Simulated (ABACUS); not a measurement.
**InP: band-structure run**

- system: InP (F-43m, 2 atoms in the cell)
- method: Kohn-Sham DFT of a periodic cell, PBE, PseudoDojo NC SR 0.5 PBE stringent, no spin polarisation (ABACUS 3.10.1)

The structure derives from an entry of the Crystallography Open Database. It belongs to a series of runs on one base structure; here: bands on the converged density.

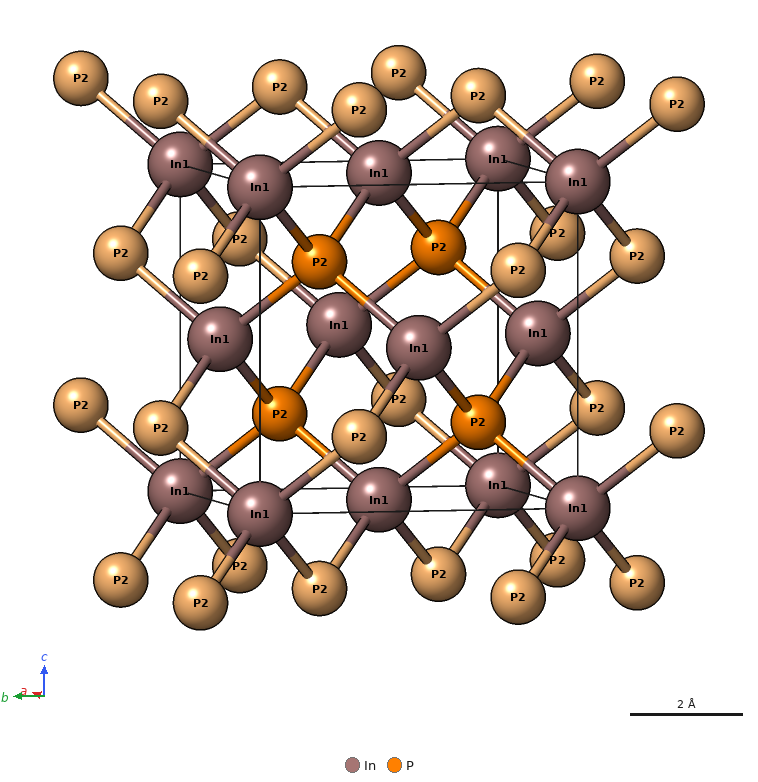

The structure (ball-and-stick view of the cell 4 times as large as that of the calculation, set on its symmetry axes, seen at an oblique angle; neighbours outside the cell are drawn fainter; atoms are numbered from 1 in the order of the input). Near neighbours in the crystal (not all of them lie inside the picture): In has 4 P at 2.54 Å; P has 4 In at 2.54 Å.

Input file:
```
INPUT_PARAMETERS
suffix              InP
calculation         nscf
basis_type          lcao
pseudo_dir          ./
orbital_dir         ./
symmetry            -1
dft_functional      pbe
ecutwfc             100.0
pseudo_rcut         10
nspin               1
nbands              17
ks_solver           genelpa
smearing_method     fd
smearing_sigma      0.00367493
scf_thr             1e-07
scf_nmax            100
mixing_type         broyden
mixing_beta         0.7
init_chg            file
out_band            1
```

File STRU:
```
ATOMIC_SPECIES
In 114.8180 In.upf
P 30.9738 P.upf

NUMERICAL_ORBITAL
In_confined-atom_8au_2s2p1d.orb
P_confined-atom_7au_1s1p.orb

LATTICE_CONSTANT
1.8897261246

LATTICE_VECTORS
0.0000000000 2.9305000000 2.9305000000
2.9305000000 0.0000000000 2.9305000000
2.9305000000 2.9305000000 0.0000000000

ATOMIC_POSITIONS
Cartesian

In
0.0
1
0.0000000000 0.0000000000 0.0000000000 1 1 1

P
0.0
1
4.3957500000 4.3957500000 4.3957500000 1 1 1
```

File KPT:
```
K_POINTS
12
Line
0.00000000 0.00000000 0.00000000 10 // G
0.50000000 0.00000000 0.50000000 10 // X
0.50000000 0.25000000 0.75000000 10 // W
0.37500000 0.37500000 0.75000000 10 // K
0.00000000 0.00000000 0.00000000 10 // G
0.50000000 0.50000000 0.50000000 10 // L
0.62500000 0.25000000 0.62500000 10 // U
0.50000000 0.25000000 0.75000000 10 // W
0.50000000 0.50000000 0.50000000 10 // L
0.37500000 0.37500000 0.75000000 1 // K
0.62500000 0.25000000 0.62500000 10 // U
0.50000000 0.00000000 0.50000000 1 // X
```

Command:
```bash
OMP_NUM_THREADS=1 mpirun -np 4 abacus > log
```

Log:
```
ABACUS v3.10.1

               Atomic-orbital Based Ab-initio Computation at UStc

 ------------------------------------------------------------------------------------

 READING GENERAL INFORMATION
                           global_out_dir = OUT.InP/
                           global_in_card = INPUT
                               pseudo_dir = ./
                              orbital_dir = ./
                                    DSIZE = 4
                                    GSIZE = 1

 READING UNITCELL INFORMATION
                                    ntype = 2
                  lattice constant (Bohr) = 1.88973
              lattice constant (Angstrom) = 1

 READING ATOM TYPE 1
                               atom label = In
                      L=0, number of zeta = 2
                      L=1, number of zeta = 2
                      L=2, number of zeta = 1
             number of atom for this type = 1

 READING ATOM TYPE 2
                               atom label = P
                      L=0, number of zeta = 1
                      L=1, number of zeta = 1
             number of atom for this type = 1

                        TOTAL ATOM NUMBER = 2
CARTESIAN COORDINATES ( UNIT =       1.889726124600 Bohr ).
    atom                   x                   y                   z     mag                  vx                  vy                  vz
tauc_In1            0.0000000000        0.0000000000        0.0000000000  0.0000        0.0000000000        0.0000000000        0.0000000000
tauc_P1            4.3957500000        4.3957500000        4.3957500000  0.0000        0.0000000000        0.0000000000        0.0000000000

                          Volume (Bohr^3) = 339.666
                             Volume (A^3) = 50.3332

 Lattice vectors: (Cartesian coordinate: in unit of a_0)
                   +0             +2.9305             +2.9305
              +2.9305                  +0             +2.9305
              +2.9305             +2.9305                  +0
 Reciprocal vectors: (Cartesian coordinate: in unit of 2 pi/a_0)
            -0.170619           +0.170619           +0.170619
            +0.170619           -0.170619           +0.170619
            +0.170619           +0.170619           -0.170619
 The esolver type has been set to : ksdft_lcao

                PAO radial cut off (Bohr) = 10

 Read in pseudopotential file is In.upf
                     pseudopotential type = NC
          exchange-correlation functional = PBE
                 nonlocal core correction = 1
                        valence electrons = 21
                                     lmax = 2
                           number of zeta = 5
                     number of projectors = 6
                           L of projector = 0
                           L of projector = 0
                           L of projector = 1
                           L of projector = 1
                           L of projector = 2
                           L of projector = 2
                PAO radial cut off (Bohr) = 10

 Read in pseudopotential file is P.upf
                     pseudopotential type = NC
          exchange-correlation functional = PBE
                 nonlocal core correction = 1
                        valence electrons = 5
                                     lmax = 2
                           number of zeta = 2
                     number of projectors = 6
                           L of projector = 0
                           L of projector = 0
                           L of projector = 1
                           L of projector = 1
                           L of projector = 2
                           L of projector = 2
     initial pseudo atomic orbital number = 17

 SETUP THE ELECTRONS NUMBER
            electron number of element In = 21
      total electron number of element In = 21
             electron number of element P = 5
       total electron number of element P = 5
            AUTOSET number of electrons:  = 26
                           occupied bands = 13
                                   NLOCAL = 17
                                   NBANDS = 17
                                   NBANDS = 17
                                   NLOCAL = 17

%%%%%%%%%%%%%%%%%%%%%%%%%%%%%%%%%%%%%%%%%%%%%%%%%%%%%%%%%%%%%%%%%%%%%%%%%%%%%%%%%%%%%%%%%%%%%%%%%%%%%%%%%%
 Warning: the number of valence electrons in pseudopotential > 3 for In: [Kr] 4d10 5s2 5p1
 Pseudopotentials with additional electrons can yield (more) accurate outcomes, but may be less efficient.
 If you're confident that your chosen pseudopotential is appropriate, you can safely ignore this warning.
%%%%%%%%%%%%%%%%%%%%%%%%%%%%%%%%%%%%%%%%%%%%%%%%%%%%%%%%%%%%%%%%%%%%%%%%%%%%%%%%%%%%%%%%%%%%%%%%%%%%%%%%%%

 SETUP THE PLANE WAVE BASIS
 energy cutoff for charge/potential (unit:Ry) = 400
            fft grid for charge/potential = [ 50, 50, 50 ]
                        fft grid division = [ 5, 5, 5 ]
        big fft grid for charge/potential = [ 10, 10, 10 ]
                                     nbxx = 300
                                     nrxx = 37500

 SETUP PLANE WAVES FOR CHARGE/POTENTIAL
                    number of plane waves = 45767
                         number of sticks = 1675

 PARALLEL PW FOR CHARGE/POTENTIAL
     PROC   COLUMNS(POT)             PW
        1            419          11441
        2            419          11443
        3            419          11443
        4            418          11440
 --------------- sum -------------------
        4           1675          45767
                            number of |g| = 416
                                  max |g| = 36.0976
                                  min |g| = 0

----------- Double Check Mixing Parameters Begin ------------
mixing_type: broyden
mixing_beta: 0.7
mixing_gg0: 1
mixing_gg0_min: 0.1
mixing_ndim: 8
----------- Double Check Mixing Parameters End ------------

 SETUP K-POINTS
                                    nspin = 1
                                   nkstot = 102
K-POINTS DIRECT COORDINATES
 KPOINTS    DIRECT_X    DIRECT_Y    DIRECT_Z  WEIGHT
       1  0.00000000  0.00000000  0.00000000  1.0000
       2  0.05000000  0.00000000  0.05000000  1.0000
       3  0.10000000  0.00000000  0.10000000  1.0000
       4  0.15000000  0.00000000  0.15000000  1.0000
       5  0.20000000  0.00000000  0.20000000  1.0000
       6  0.25000000  0.00000000  0.25000000  1.0000
       7  0.30000000  0.00000000  0.30000000  1.0000
       8  0.35000000  0.00000000  0.35000000  1.0000
       9  0.40000000  0.00000000  0.40000000  1.0000
      10  0.45000000  0.00000000  0.45000000  1.0000
      11  0.50000000  0.00000000  0.50000000  1.0000
      12  0.50000000  0.02500000  0.52500000  1.0000
      13  0.50000000  0.05000000  0.55000000  1.0000
      14  0.50000000  0.07500000  0.57500000  1.0000
      15  0.50000000  0.10000000  0.60000000  1.0000
      16  0.50000000  0.12500000  0.62500000  1.0000
      17  0.50000000  0.15000000  0.65000000  1.0000
      18  0.50000000  0.17500000  0.67500000  1.0000
      19  0.50000000  0.20000000  0.70000000  1.0000
      20  0.50000000  0.22500000  0.72500000  1.0000
      21  0.50000000  0.25000000  0.75000000  1.0000
      22  0.48750000  0.26250000  0.75000000  1.0000
      23  0.47500000  0.27500000  0.75000000  1.0000
      24  0.46250000  0.28750000  0.75000000  1.0000
      25  0.45000000  0.30000000  0.75000000  1.0000
      26  0.43750000  0.31250000  0.75000000  1.0000
      27  0.42500000  0.32500000  0.75000000  1.0000
      28  0.41250000  0.33750000  0.75000000  1.0000
      29  0.40000000  0.35000000  0.75000000  1.0000
      30  0.38750000  0.36250000  0.75000000  1.0000
[... 72 further k points ...]

           k-point number in this process = 102
       minimum distributed K point number = 102

[... K-POINTS CARTESIAN COORDINATES: 102 rows ...]

[... K-POINTS DIRECT COORDINATES: 102 rows ...]

 SETUP PLANE WAVES FOR WAVE FUNCTIONS
     energy cutoff for wavefunc (unit:Ry) = 100
              fft grid for wave functions = [ 50, 50, 50 ]
                    number of plane waves = 6855
                         number of sticks = 475

 PARALLEL PW FOR WAVE FUNCTIONS
     PROC   COLUMNS(POT)             PW
        1            119           1715
        2            118           1712
        3            119           1714
        4            119           1714
 --------------- sum -------------------
        4            475           6855

 SET NONLOCAL PSEUDOPOTENTIAL PROJECTORS
 SET NONLOCAL PSEUDOPOTENTIAL PROJECTORS
 max number of nonlocal projetors among all species is 6

 -------------------------------------------
 NONSELF-CONSISTENT
 -------------------------------------------

 SETUP SEARCHING RADIUS FOR PROGRAM TO SEARCH ADJACENT ATOMS
                  longest orb rcut (Bohr) = 8
   longest nonlocal projector rcut (Bohr) = 1.74
                     search radius (Bohr) = 19.5
              searching radius is (Bohr)) = 19.5
         searching radius unit is (Bohr)) = 1.89
                         PeriodicBoundary = 1
                        Radius(unit:lat0) = 10.3
                                   glayer = [ 5, 5, 5 ]
                             glayer_minus = [ 4, 4, 4 ]

Find the coordinate range of the input atom(unit:lat0).
                                  min_tau = [ -23.4, -23.4, -23.4 ]
                                  max_tau = [ 27.8, 27.8, 27.8 ]
                                BoxNumber = [ 9, 9, 9 ]

 SETUP EXTENDED REAL SPACE GRID FOR GRID INTEGRATION
                          real space grid = [ 50, 50, 50 ]
                 big cell numbers in grid = [ 10, 10, 10 ]
             meshcell numbers in big cell = [ 5, 5, 5 ]
                        extended fft grid = [ 13, 13, 13 ]
                dimension of extened grid = [ 37, 37, 37 ]
                            UnitCellTotal = 125
              Atom number in sub-FFT-grid = 2
    Local orbitals number in sub-FFT-grid = 17
                                ParaV.nnr = 5995
                                 init_chg = file
 try to read charge from file
 Read in the charge density: OUT.InP//InP-CHARGE-DENSITY.restart

 LCAO ALGORITHM --------------- ION=   1  ELEC=   1--------------------------------
[... levels at 102 k points of this process ...]

 Density error is 0.00000000000
----------------------------------------------------------
     Energy           Rydberg                 eV
----------------------------------------------------------
 E_KohnSham     -412.7165530637      -5615.2967805854
 E_KS(sigma->0) -412.7165528255      -5615.2967773452
 E_Harris       -412.7165530637      -5615.2967805854
 E_band         -47.3701117217       -644.5034343115
 E_one_elec     -292.4501553392      -3978.9884935977
 E_Hartree      148.0611582462       2014.4754046278
 E_xc           -60.2183217561       -819.3122998803
 E_Ewald        -208.1092337383      -2831.4713852547
 E_entropy(-TS) -0.0000004763        -0.0000064804
 E_descf        0.0000000000         0.0000000000
 E_exx          0.0000000000         0.0000000000
 E_Fermi        0.6421997268         8.7375755383
----------------------------------------------------------

 charge density convergence is achieved
 final etot is -5615.2967806 eV
 EFERMI = 8.7375755383 eV

 STATE ENERGY(eV) AND OCCUPATIONS    NSPIN == 1
 1/102 kpoint (Cartesian) = 0.0000 0.0000 0.0000 (1438 pws)
       1       -107.327      0.0196078
       2       -65.7950      0.0196078
       3       -65.7950      0.0196078
       4       -65.7950      0.0196078
       5       -6.44405      0.0196078
       6       -6.44405      0.0196078
       7       -6.44405      0.0196078
       8       -6.28284      0.0196078
       9       -6.28284      0.0196078
      10       -3.33204      0.0196078
      11        8.22718      0.0196071
      12        8.22718      0.0196071
      13        8.22718      0.0196071
      14        9.17615    3.04082e-06
      15        13.1856    4.54581e-41
      16        13.1856    4.54581e-41
      17        13.1856    4.54581e-41

 2/102 kpoint (Cartesian) = 0.0000 0.017062 0.0000 (1437 pws)
       1       -107.327      0.0196078
       2       -65.7950      0.0196078
       3       -65.7950      0.0196078
       4       -65.7950      0.0196078
       5       -6.44871      0.0196078
       6       -6.44161      0.0196078
       7       -6.44161      0.0196078
       8       -6.28370      0.0196078
       9       -6.28215      0.0196078
      10       -3.29390      0.0196078
      11        7.77946      0.0196078
      12        8.12828      0.0196077
      13        8.12828      0.0196077
      14        9.61664    4.53934e-10
      15        13.0905    3.04140e-40
      16        13.3529    1.59953e-42
      17        13.3529    1.59953e-42

 3/102 kpoint (Cartesian) = 0.0000 0.034124 0.0000 (1434 pws)
       1       -107.327      0.0196078
       2       -65.7951      0.0196078
       3       -65.7950      0.0196078
       4       -65.7950      0.0196078
       5       -6.46192      0.0196078
       6       -6.43451      0.0196078
       7       -6.43451      0.0196078
       8       -6.28638      0.0196078
       9       -6.28017      0.0196078
      10       -3.18059      0.0196078
      11        7.05626      0.0196078
      12        7.86960      0.0196078
      13        7.86960      0.0196078
      14        10.3083    4.45846e-16
      15        12.8444    4.18065e-38
      16        13.8116    1.65919e-46
      17        13.8116    1.65919e-46

 4/102 kpoint (Cartesian) = 0.0000 0.051186 0.0000 (1433 pws)
       1       -107.327      0.0196078
       2       -65.7951      0.0196078
       3       -65.7951      0.0196078
       4       -65.7951      0.0196078
       5       -6.48165      0.0196078
       6       -6.42333      0.0196078
       7       -6.42333      0.0196078
       8       -6.29100      0.0196078
       9       -6.27709      0.0196078
      10       -2.99551      0.0196078
      11        6.30652      0.0196078
      12        7.52649      0.0196078
      13        7.52649      0.0196078
      14        10.9726    7.56603e-22
      15        12.5370    1.95638e-35
      16        14.4707    3.12790e-52
      17        14.4707    3.12790e-52

 5/102 kpoint (Cartesian) = 0.0000 0.068248 0.0000 (1422 pws)
       1       -107.327      0.0196078
       2       -65.7951      0.0196078
       3       -65.7951      0.0196078
       4       -65.7951      0.0196078
       5       -6.50532      0.0196078
       6       -6.40902      0.0196078
       7       -6.40902      0.0196078
       8       -6.29740      0.0196078
       9       -6.27321      0.0196078
      10       -2.74450      0.0196078
      11        5.56305      0.0196078
      12        7.16154      0.0196078
      13        7.16154      0.0196078
      14        11.5187    1.36796e-26
      15        12.2731    3.83037e-33
      16        15.2426    6.17021e-59
      17        15.2426    6.17021e-59

 6/102 kpoint (Cartesian) = 0.0000 0.085310 0.0000 (1423 pws)
       1       -107.327      0.0196078
       2       -65.7951      0.0196078
       3       -65.7951      0.0196078
       4       -65.7951      0.0196078
       5       -6.53024      0.0196078
       6       -6.39287      0.0196078
       7       -6.39287      0.0196078
       8       -6.30509      0.0196078
       9       -6.26890      0.0196078
      10       -2.43643      0.0196078
      11        4.83836      0.0196078
      12        6.81421      0.0196078
      13        6.81421      0.0196078
      14        11.7627    1.03775e-28
      15        12.2431    6.98342e-33
      16        16.0546    5.46145e-66
      17        16.0546    5.46145e-66

[... levels at 96 further k points ...]

 --------------------------------------------
 !FINAL_ETOT_IS -5615.296780585445 eV
 --------------------------------------------

 Output bands in file: OUT.InP/BANDS_1.dat
```

Standard output:
```
ABACUS v3.10.1

               Atomic-orbital Based Ab-initio Computation at UStc

%%%%%%%%%%%%%%%%%%%%%%%%%%%%%%%%%%%%%%%%%%%%%%%%%%%%%%%%%%%%%%%%%%%%%%%%%%%%%%%%%%%%%%%%%%%%%%%%%%%%%%%%%
 Warning: the number of valence electrons in pseudopotential > 3 for In: [Kr] 4d10 5s2 5p1
 Pseudopotentials with additional electrons can yield (more) accurate outcomes, but may be less efficient.
 If you're confident that your chosen pseudopotential is appropriate, you can safely ignore this warning.
%%%%%%%%%%%%%%%%%%%%%%%%%%%%%%%%%%%%%%%%%%%%%%%%%%%%%%%%%%%%%%%%%%%%%%%%%%%%%%%%%%%%%%%%%%%%%%%%%%%%%%%%%

 UNIFORM GRID DIM        : 50 * 50 * 50
 UNIFORM GRID DIM(BIG)   : 10 * 10 * 10
 ---------------------------------------------------------
 ---------------------------------------------------------
 SPIN    KPOINTS         PROCESSORS  THREADS     NBASE
 1       102             4           4           17
 ---------------------------------------------------------
 Use Systematically Improvable Atomic bases
 ---------------------------------------------------------
 ELEMENT ORBITALS        NBASE       NATOM       XC
 In      2s2p1d-8au      13          1
 P       1s1p-7au        4           1
 ---------------------------------------------------------
 Initial plane wave basis and FFT box
 ---------------------------------------------------------
 -------------------------------------------
 NONSELF-CONSISTENT :
 -------------------------------------------
 START CHARGE      : file
 ITER       ETOT/eV          EDIFF/eV         DRHO     TIME/s
 GE1     -5.61529678e+03   0.00000000e+00   0.0000e+00   0.17
```

Summary:

| quantity | value |
| --- | --- |
| outcome | converged |
| space group (tolerance 0.01 Å) | F-43m (216) |
| electrons treated | 26 |
| Fermi energy of the self-consistent step | 8.730 eV |
| gap on the band path | 0.95 eV |
| hardware | 4 threads of AMD EPYC (Zen 4), 16 GiB of memory available, shared host |
| wall time | 0.74 s (CPU time 2.2 s) |
| peak memory | 0.36 GiB |

Notes:

Settings chosen away from the usual ones: bands on the converged density. The settings depart from the standard set-up of this series, which can bear on the numbers. Points of doubt noted for this run: home made orbitals.
